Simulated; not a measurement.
# BH8NSi2: single points with varied inputs, part 2 of 2

Gaussian basis; the settings change from run to run. The steps go on from the part before.

## Step 7: BHLYP/STO-3G

Set apart from the defaults: multiplicity 3, atoms shaken by 0.15 Å, D4 dispersion.

in.yaml

```yaml
crystal:
  periodic: [false, false, false]
  atoms:
    - {symbol: B, position_ang: [-0.795836, 0.841983, -1.110293]}
    - {symbol: N, position_ang: [-0.355793, 0.043293, 0.050736]}
    - {symbol: Si, position_ang: [-0.848040, -0.614145, 1.578795]}
    - {symbol: Si, position_ang: [0.965691, -0.375249, -0.632927]}
    - {symbol: H, position_ang: [-2.063247, 1.310631, -0.578440]}
    - {symbol: H, position_ang: [-0.698560, 1.365285, -1.997556]}
    - {symbol: H, position_ang: [0.445951, -0.098427, 2.323872]}
    - {symbol: H, position_ang: [-1.966849, 0.145595, 1.820238]}
    - {symbol: H, position_ang: [-0.680284, -1.876459, 1.900932]}
    - {symbol: H, position_ang: [2.299777, 0.946230, -1.055235]}
    - {symbol: H, position_ang: [1.365904, -0.865242, -2.167178]}
    - {symbol: H, position_ang: [2.224883, -1.216643, 0.513916]}
basis:
  gaussian: {orbitals: STO-3G}
magnetization: {spin_polarized: true, initial_magnetization: 2}
hamiltonian: {xc: {name: BHLYP}, dispersion: d4}
output: {forces: true}
```

Command:

```sh
$ dft run in.yaml --threads 4 --pin off --events-out ev --progress --plain --max-ram 10444MiB
```

What it wrote (excerpt; [...] marks lines left out):

```text
Functional definition: BHLYP
  name "BHLYP"
  cite "Becke, J. Chem. Phys. 98, 1372 (1993) doi:10.1063/1.464304"
  cite "Becke, Phys. Rev. A 38, 3098 (1988) doi:10.1103/PhysRevA.38.3098"
  cite "Lee, Yang & Parr, Phys. Rev. B 37, 785 (1988) doi:10.1103/PhysRevB.37.785"
[...]
443 factors; integrals over basis functions are off by at most 5.6e-5 eV
[...]
mean field -17826.75006380 eV, -655.1209814394 hartree, gradient 1.4e-5 eV, S^2 2.084373; 2 other end points of the search recorded, 0 dependent functions left out
[...]
reference -17826.75019891 eV, -655.1209864046 hartree; 25, 23 occupied and 11, 13 virtual orbitals, 443 factors
Total energy: -17827.15642612 eV, -655.1359149793 hartree
Atom 0 at    -0.795836     0.841983    -1.110293 Å, force    -6.566839    -0.769738     5.147136 eV/Å
Atom 1 at    -0.355793     0.043293     0.050736 Å, force    -4.211044    -0.389612     1.695744 eV/Å
Atom 2 at    -0.848040    -0.614145     1.578795 Å, force     4.495905     6.113246     0.689884 eV/Å
Atom 3 at     0.965691    -0.375249    -0.632927 Å, force    15.997900    -2.162514    -5.006850 eV/Å
Atom 4 at    -2.063247     1.310631    -0.578440 Å, force     2.247169    -0.324907    -0.852026 eV/Å
Atom 5 at    -0.698560     1.365285    -1.997556 Å, force     1.553448     2.372947    -4.390082 eV/Å
Atom 6 at     0.445951    -0.098427     2.323872 Å, force    -2.800949    -0.693602    -0.581346 eV/Å
Atom 7 at    -1.966849     0.145595     1.820238 Å, force    -1.843101     0.245842     0.998122 eV/Å
Atom 8 at    -0.680284    -1.876459     1.900932 Å, force    -0.592359    -4.468148     0.113442 eV/Å
Atom 9 at     2.299777     0.946230    -1.055235 Å, force    -2.974831    -1.960854     1.440087 eV/Å
Atom 10 at     1.365904    -0.865242    -2.167178 Å, force    -2.050120     0.154672     3.271763 eV/Å
Atom 11 at     2.224883    -1.216643     0.513916 Å, force    -3.255178     1.882668    -2.525875 eV/Å
Dipole moment:    -0.162645    -0.521414     0.397116 e Å
```

It took 2 s on 4 threads of Arm Neoverse N1, shared host.

Largest force 16.902 eV/Å, dipole 3.24 D, ⟨S²⟩ 2.084.

## Step 8: B3LYP/cc-pVDZ

Options: charge +1, multiplicity 2, restricted open-shell orbitals, atoms shaken by 0.15 Å, D3(BJ) with three-body dispersion, relativity set to scalar, high accuracy.

in.yaml

```yaml
crystal:
  periodic: [false, false, false]
  atoms:
    - {symbol: B, position_ang: [-1.039183, 0.728525, -1.199277]}
    - {symbol: N, position_ang: [-0.113684, -0.185459, -0.037489]}
    - {symbol: Si, position_ang: [-0.929904, -0.483643, 1.378157]}
    - {symbol: Si, position_ang: [1.438555, -0.696315, -0.716222]}
    - {symbol: H, position_ang: [-2.137063, 1.142644, -0.907472]}
    - {symbol: H, position_ang: [-0.840874, 1.183741, -1.764053]}
    - {symbol: H, position_ang: [0.404845, 0.253676, 2.574278]}
    - {symbol: H, position_ang: [-1.856219, 0.052202, 1.763376]}
    - {symbol: H, position_ang: [-0.562915, -1.705185, 1.719316]}
    - {symbol: H, position_ang: [2.241196, 0.603385, -1.102227]}
    - {symbol: H, position_ang: [1.296863, -1.017952, -1.760931]}
    - {symbol: H, position_ang: [2.037044, -1.176578, 0.238492]}
basis:
  gaussian: {orbitals: cc-pVDZ}
total_charge: 1
magnetization: {spin_polarized: false, initial_magnetization: 1}
hamiltonian: {xc: {name: B3LYP}, dispersion: d3bjatm, pseudopotentials: {relativity: scalar}}
accuracy: high
```

Same command.

What it wrote (excerpt; [...] marks lines left out):

```text
Functional definition: B3LYP
  name "B3LYP"
  cite "Stephens, Devlin, Chabalowski & Frisch, J. Phys. Chem. 98, 11623 (1994) doi:10.1021/j100096a001"
  cite "Becke, Phys. Rev. A 38, 3098 (1988) doi:10.1103/PhysRevA.38.3098"
  cite "Lee, Yang & Parr, Phys. Rev. B 37, 785 (1988) doi:10.1103/PhysRevB.37.785"
  cite "Vosko, Wilk & Nusair, Can. J. Phys. 58, 1200 (1980) doi:10.1139/p80-159"
[...]
2541 factors; integrals over basis functions are off by at most 3.8e-9 eV
[...]
mean field -18061.17761451 eV, -663.7360350275 hartree, gradient 6.8e-8 eV, S^2 0.750000; 2 other end points of the search recorded, 0 dependent functions left out
reference -18061.17766273 eV, -663.7360367993 hartree; 24, 23 occupied and 80, 81 virtual orbitals, 2541 factors
Total energy: -18061.71256865 eV, -663.7556942293 hartree
Relativity: scalar
```

Wall time 12 s (4 threads of Arm Neoverse N1, shared host); peak memory 0.61 GiB.

## Step 9: PBE-QIDH/6-31G

in.yaml

```yaml
crystal:
  periodic: [false, false, false]
  atoms:
    - {symbol: B, position_ang: [-0.968475, 0.987828, -0.915149]}
    - {symbol: N, position_ang: [-0.164670, 0.148671, -0.118964]}
    - {symbol: Si, position_ang: [-0.682100, -0.433396, 1.449716]}
    - {symbol: Si, position_ang: [1.404922, -0.305754, -0.761962]}
    - {symbol: H, position_ang: [-2.050372, 1.334903, -0.534958]}
    - {symbol: H, position_ang: [-0.552303, 1.351166, -1.983319]}
    - {symbol: H, position_ang: [0.279460, 0.008287, 2.493480]}
    - {symbol: H, position_ang: [-2.031380, 0.107281, 1.733477]}
    - {symbol: H, position_ang: [-0.712277, -1.919418, 1.451425]}
    - {symbol: H, position_ang: [2.242363, 0.897295, -0.987915]}
    - {symbol: H, position_ang: [1.249607, -1.049598, -2.035646]}
    - {symbol: H, position_ang: [2.062225, -1.182267, 0.243817]}
basis:
  gaussian: {orbitals: 6-31G}
hamiltonian: {xc: {name: PBE-QIDH}}
output: {forces: true}
```

The command is unchanged.

What it wrote (excerpt; [...] marks lines left out):

```text
Functional definition: PBE-QIDH
  name "PBE-QIDH"
  cite "Brémond, Sancho-García, Pérez-Jiménez & Adamo, J. Chem. Phys. 141, 031101 (2014) doi:10.1063/1.4890314"
  cite "Perdew, Burke & Ernzerhof, Phys. Rev. Lett. 77, 3865 (1996) doi:10.1103/PhysRevLett.77.3865"
[...]
794 factors; integrals over basis functions are off by at most 2.2e-4 eV
[...]
mean field -18028.53897575 eV, -662.5365871760 hartree, gradient 4.5e-6 eV, S^2 0.000000; 0 other end points of the search recorded, 0 dependent functions left out
12 core orbitals not correlated: weight in the atoms' cores, before any rotation towards them, 1.000 or more for the frozen orbitals, at most 0.000 for the correlated occupied ones
reference -18028.53898765 eV, -662.5365876136 hartree; 12, 12 occupied and 36, 36 virtual orbitals, 794 factors
second order -8.64648481 eV of doubles, -0.00000000 eV of singles
[...]
Atom 2 at    -0.682100    -0.433396     1.449716 Å, force    -0.399509    -0.305606     0.945358 eV/Å
Atom 3 at     1.404922    -0.305754    -0.761962 Å, force     1.021969    -0.310125    -0.391785 eV/Å
Atom 4 at    -2.050372     1.334903    -0.534958 Å, force     0.049260     0.010253    -0.065702 eV/Å
Atom 5 at    -0.552303     1.351166    -1.983319 Å, force    -0.088544     0.020149     0.046448 eV/Å
Atom 6 at     0.279460     0.008287     2.493480 Å, force     0.147097     0.055473     0.205328 eV/Å
Atom 7 at    -2.031380     0.107281     1.733477 Å, force    -0.200251     0.067788     0.064595 eV/Å
Atom 8 at    -0.712277    -1.919418     1.451425 Å, force    -0.012630    -0.255687     0.037378 eV/Å
Atom 9 at     2.242363     0.897295    -0.987915 Å, force     0.168301     0.180643    -0.051760 eV/Å
Atom 10 at     1.249607    -1.049598    -2.035646 Å, force     0.011230    -0.127401    -0.217660 eV/Å
Atom 11 at     2.062225    -1.182267     0.243817 Å, force     0.131550    -0.136973     0.129643 eV/Å
Dipole moment:     0.138426    -0.140503     0.129633 e Å
```

Run time: 3.3 s. Hardware: 4 threads of Arm Neoverse N1, shared host.

Largest force 1.138 eV/Å, dipole 1.13 D.

## Step 10: r2SCANh/aug-cc-pVDZ

Set apart from the defaults: density fitting with cc-pVTZ-jkfit.

Edit in.yaml of step 9 so:

```diff
@@ -16,4 +16,3 @@
 basis:
-  gaussian: {orbitals: 6-31G}
-hamiltonian: {xc: {name: PBE-QIDH}}
-output: {forces: true}
+  gaussian: {orbitals: aug-cc-pVDZ, fitting: {mean_field: cc-pVTZ-jkfit}}
+hamiltonian: {xc: {name: r2SCANh}}
```

The command is unchanged.

What it wrote (excerpt; [...] marks lines left out):

```text
Functional definition: r2SCANh
  name "r2SCANh"
  cite "Bursch, Neugebauer, Ehlert & Grimme, J. Chem. Phys. 156, 134105 (2022) doi:10.1063/5.0086040"
  cite "Furness, Kaplan, Ning, Perdew & Sun, J. Phys. Chem. Lett. 11, 8208 (2020) doi:10.1021/acs.jpclett.0c02405"
  cite "Furness, Kaplan, Ning, Perdew & Sun, J. Phys. Chem. Lett. 11, 9248 (2020) doi:10.1021/acs.jpclett.0c03077"
  parent r2scan
[...]
640 factors; integrals over basis functions are off by at most 2.4e-1 eV
[...]
mean field -18050.04237189 eV, -663.3268224087 hartree, gradient 9.5e-6 eV, S^2 0.000000; 0 other end points of the search recorded, 0 dependent functions left out
reference -18050.04242031 eV, -663.3268241881 hartree; 24, 24 occupied and 148, 148 virtual orbitals, 640 factors
Total energy: -18050.04242031 eV, -663.3268241881 hartree
```

Wall time 6 s (4 threads of Arm Neoverse N1, shared host).

## Step 11: The runs in one table

| level | charge | multiplicity | geometry | functions | energy (eV) | time |
| --- | --- | --- | --- | --- | --- | --- |
| PBE-QIDH/def2-mTZVPP | 0 | 1 | relaxed, point charge | 137 | -18039.081 | 9 s |
| HSE06/6-31G | 0 | 1 | relaxed | 60 | -18039.425 | 1.4 s |
| BHLYP/aug-pcseg-2 | 0 | 1 | scaled | 376 | -18043.126 | 17 s |
| PBEsol/aug-cc-pVTZ | 0 | 1 | relaxed | 376 | -18003.595 | 7.5 s |
| CAM-B3LYP/def2-TZVPP | -1 | 2 | relaxed | 258 | -18052.963 | 21 s |
| BHLYP/STO-3G | 0 | 3 | shaken | 36 | -17827.156 | 2 s |
| B3LYP/cc-pVDZ | 1 | 2 | shaken | 104 | -18061.713 | 12 s |
| PBE-QIDH/6-31G | 0 | 1 | relaxed | 60 | -18031.421 | 3.3 s |
| r2SCANh/aug-cc-pVDZ | 0 | 1 | relaxed | 172 | -18050.042 | 6 s |

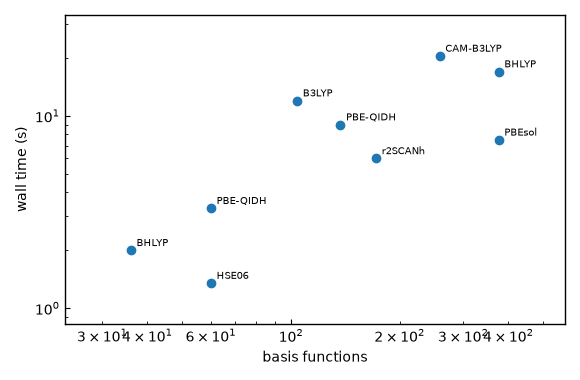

Wall time against the number of basis functions (shared host).

## Step 12: What came out

What follows sums up all 2 parts.

| quantity | value |
| --- | --- |
| runs | 9 |
| quickest | HSE06/6-31G, 1.4 s |
| slowest | CAM-B3LYP/def2-TZVPP, 21 s |
| spread of total energies, same state and geometry | 46.4 eV |

In words: Run time spans a factor of 15, from HSE06/6-31G to CAM-B3LYP/def2-TZVPP. The jobs differ in tasks and options as well as level. Total energies at one charge and spin differ by 46 eV between levels, so only differences within one level mean anything. At the PBE0-D4/def2-TZVP geometry and in the same state, runs without warnings or point charges leave forces up to 1.14 eV/Å (PBE-QIDH/6-31G), against 3.9 eV/Å where the atoms were moved.
